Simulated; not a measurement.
# YB7: what a guessed cell relaxes into, part 2 of 2

Aim: relax a trial structure of YB7 and see where it ends.

DFT PBE, scalar-relativistic, plane waves, PAW.

### 4 Final relaxation

The end of the coarse run is made exact in the group found at a tolerance of 0.06 Å and reduced to its primitive cell.

Input file input.yaml:

```yaml
crystal:
  lattice:
    - [0.0, 3.3529437886, 3.3529437886]
    - [3.3529437886, 0.0, 3.3529437886]
    - [3.3529437886, 3.3529437886, 0.0]
  atoms:
    - { symbol: "Y", position: [0.0, 0.0, 0.0] }
    - { symbol: B, position: [0.5, 0.5, 0.5] }
    - { symbol: B, position: [0.0, 0.5, 0.0] }
    - { symbol: B, position: [0.5, 0.0, 0.0] }
    - { symbol: B, position: [0.0, 0.5, 0.5] }
    - { symbol: B, position: [0.5, 0.0, 0.5] }
    - { symbol: B, position: [0.0, 0.0, 0.5] }
    - { symbol: B, position: [0.5, 0.5, 0.0] }
basis:
  ecutwfc: 420
kpoints:
  mp_grid: { grid: [10, 10, 10] }
hamiltonian:
  xc: pbe
scf:
  occupations: { method: gaussian, width: 0.1 }
output:
  forces: true
  stress: true
  eigenvalues: true
  write_density: true
  write_potential: true
  elf: true
  volumetric_format: npy
relax:
  adjacent_minimum: "off"
  f_tol: 0.01
  max_steps: 80
  cell: { stress_tol: 0.05 }
```

The run is started by

```sh
$ dft run input.yaml --threads 1 --pin off --max-ram 2048MiB --backend cpu --events-out ev --progress --plain --runs-dir out
```

Standard output (excerpt; [...] marks lines left out):

```text
Warning: RAYON_NUM_THREADS=1 ignored (pool sized by the plan → 1); use --threads N
[...]
Pseudopotentials: kind: paw
Pseudopotential: Y, paw, valence charge 11, recommended cutoff 420 eV (normal), Y.paw
Pseudopotential: B, paw, valence charge 3, recommended cutoff 420 eV (normal), B.paw
Functional definition: PBE
[...]
Crystal: 8 atoms, lattice volume = 75.389 Å³
Basis set: ecut = 420 eV, 1459 PW (Γ), exchange–correlation on 64×64×64 points (8 copies of the dense FFT grid, shifted against one another)
Bands: 24, of which v1, the nominal top of the filled ones, is band 16 counted from 1 (15 counted from 0)
Symmetry: 48 space group operations
Space group: Fm-3m (ITA 225), of the structure as read, at distance tolerance 4.2e-5 Å
k-points: 47 of 1000
[...]
SCF iter   1: F=—  HF=-4925.607933 eV  |F-HF|=—  |Δ(HF+E_count)|=         —  Δρ=5.27e-3  dr2=3.74e-2  ethr=1.77e-3  ⟨swp⟩=4.2  Hψ=5148  notcnv=0  defer=14
[...]
        0.000000      -0.000000      -0.002103
  P = ⅓ Tr σ = -0.0021 GPa (-0.021 kbar)
--- Band table (eV; the first three rows and the last of 47) ---
[... band rows left out ...]
[...]
--- Relaxed structure (3 steps of the walk, 3 accepted, 1 SCFs on fresh bases) ---
  F+E_penalty+E_count = -4925.59916403 eV   max|allowed force component| = 1.372e-30 eV/Å   (the final SCF, on the basis selected at the relaxed cell)
  cell:  # Å, volume = 75.1840 Å³
    - [5.413832784951564e-35, 3.349899844627413, 3.349899844627413]
    - [3.349899844627413, 8.757670681539296e-35, 3.349899844627413]
    - [3.349899844627413, 3.349899844627413, 1.5923037602798674e-36]
  atoms:
    - { symbol: Y, position: [-1.2340618798802143e-36, 1.1966660653392916e-36, 1.2550970255603519e-36] }
    - { symbol: B, position: [0.5, 0.5, 0.5] }
    - { symbol: B, position: [0.0, 0.5, 0.0] }
    - { symbol: B, position: [0.5, 0.0, 0.0] }
    - { symbol: B, position: [0.0, 0.5, 0.5] }
    - { symbol: B, position: [0.5, 0.0, 0.5] }
    - { symbol: B, position: [9.078533066232704e-38, 9.078533066232704e-38, 0.5] }
    - { symbol: B, position: [0.5, 0.5, 0.0] }
```

It took 13 s on 1 thread of Intel Xeon Platinum 8488C (Sapphire Rapids), shared host; peak memory 0.46 GiB.

Relaxation path:

| step | energy from step 1 (eV/cell) | largest force component (eV/Å) | pressure (GPa) | volume (Å³) |
| --- | --- | --- | --- | --- |
| 1 | 0.0000 | 0.0000 | -0.35 | 75.39 |
| 2 | -0.0004 | 0.0000 | -0.05 | 75.21 |
| 3 | -0.0005 | 0.0000 | 0.00 | 75.18 |
| 4 | -0.0002 | 0.0000 | 0.00 | 75.18 |

Step 1 is the start. Step 4 repeats the geometry before it on a plane-wave basis chosen anew for that cell, so its energy need not be comparable with the rows above.

Lengths and angles in the start's conventional setting:

|  | before | after | change |
| --- | --- | --- | --- |
| a (Å) | 6.706 | 6.700 | -0.1 % |
| b (Å) | 6.706 | 6.700 | -0.1 % |
| c (Å) | 6.706 | 6.700 | -0.1 % |
| volume (Å³/atom) | 9.42 | 9.40 | -0.3 % |
| shortest distance (Å) | 2.371 | 2.369 | -0.1 % |
| space group (0.01 Å) | Fm-3m | Fm-3m | same |

The run keeps the 48 symmetry operations of the start, so it could not have lowered the symmetry.

The maps below are laid out on this run's own conventional cell (a, b, c = 6.700, 6.700, 6.700 Å).

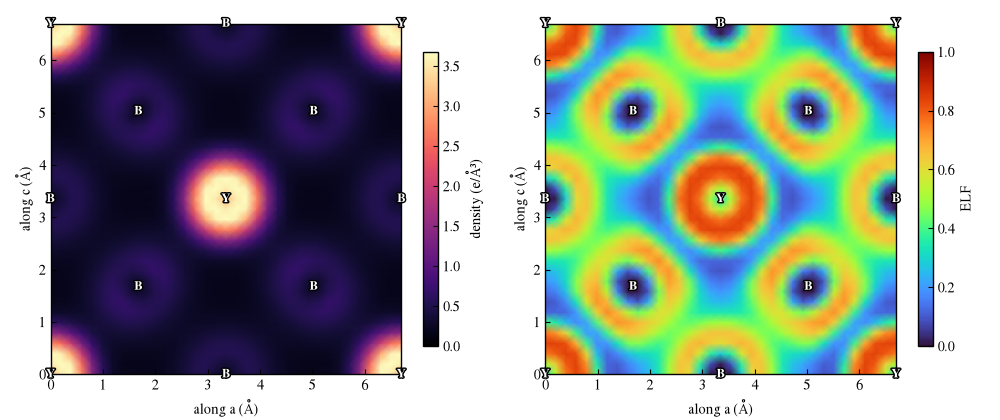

Density (left) and ELF (right) in a lattice plane of the grid's cell (edges 6.70 and 6.70 Å, at 0.000 of the third edge), which holds Y and B. Only atoms in the plane are labelled. Both are smooth fields of the valence electrons: close to the nuclei they are not physical.

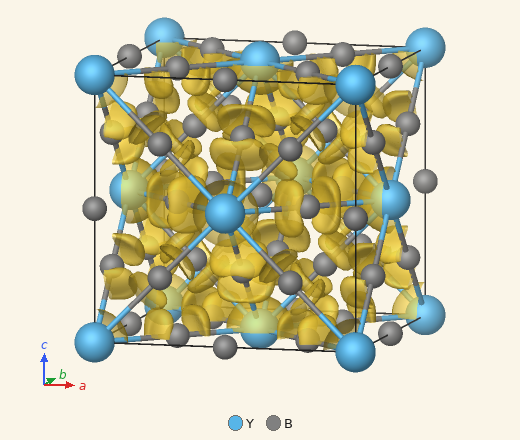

Surface of ELF = 0.69, drawn in one cell.

The highest ELF values outside the cores: 0.75 in the shell around B, 0.7 Å from B.

### 5 A run with other settings

Input file input.yaml:

```yaml
crystal:
  lattice:
    - [0.0, 3.3498998446, 3.3498998446]
    - [3.3498998446, 0.0, 3.3498998446]
    - [3.3498998446, 3.3498998446, 0.0]
  atoms:
    - { symbol: "Y", position: [0.0, 0.0, 0.0] }
    - { symbol: B, position: [0.5, 0.5, 0.5] }
    - { symbol: B, position: [0.0, 0.5, 0.0] }
    - { symbol: B, position: [0.5, 0.0, 0.0] }
    - { symbol: B, position: [0.0, 0.5, 0.5] }
    - { symbol: B, position: [0.5, 0.0, 0.5] }
    - { symbol: B, position: [0.0, 0.0, 0.5] }
    - { symbol: B, position: [0.5, 0.5, 0.0] }
basis:
  ecutwfc: 420
kpoints:
  mp_grid: { grid: [10, 10, 10] }
hamiltonian:
  xc: pbe
  pseudopotentials: { kind: nc }
scf:
  occupations: { method: gaussian, width: 0.1 }
  max_iter: 80
output:
  forces: true
  eigenvalues: true
  stress: true
magnetization:
  spin_polarized: true
  spin_orbit: true
```

The run is started by

```sh
$ dft run input.yaml --threads 1 --pin off --max-ram 2048MiB --backend cpu --events-out ev --progress --plain --runs-dir out
```

Standard output:

```text
Error: 2 input errors — fix all and re-run
  1. inconsistent input (magnetization.spin_orbit, magnetization.noncollinear): true requires noncollinear: true — spin–orbit coupling acts on 2-spinor wavefunctions; set both flags
  2. inconsistent input (magnetization.spin_orbit, hamiltonian.pseudopotentials.kind): true requires a fully-relativistic hamiltonian.pseudopotentials.kind (nc_fr or paw_fr), or kind: all_electron without datasets and paw, which then solves Dirac's equation on LAPW. paw_fr resolves this project's PAW files (source: dft) by j as it reads them
```

Wall time 1.1 s (1 thread of Intel Xeon Platinum 8488C (Sapphire Rapids), shared host); peak memory 0.042 GiB.

### 6 Why it ended so

The run ended at the input check. The line that matters: «2 input errors — fix all and re-run 1. inconsistent input (magnetization.spin_orbit, magnetization.noncollinear): true requires noncollinear: true — spin–orbit coupling acts on 2-spinor wavefunctions; set both flags»

The suspect setting: magnetization.spin_orbit is true. Spin-orbit coupling was asked of a set-up that can't carry it.

Fix: delete magnetization.spin_orbit (the default then holds).

### 7 Results

The summary covers parts 1 to 2. Changes of volume or cell count from the first structure of part 1.

| quantity | value |
| --- | --- |
| symmetry at the end (tolerance 0.05 Å) | space group Fm-3m (No. 225) |
| conventional cell | a = 6.700 Å, b = 6.700 Å, c = 6.700 Å, α = 90.00°, β = 90.00°, γ = 90.00° |
| volume | 9.40 Å³/atom |
| energy over the elements | +1.81 eV/atom |
| gap on the mesh | none (metal) |

**Reading.** The space group Fm-3m (No. 225) is kept, and the volume per atom grows by 8.2 % from the first guess. The formation energy is positive, so the separate elements lie lower. No finished test with a distortion of lower symmetry is shown, so the end may be a saddle point.
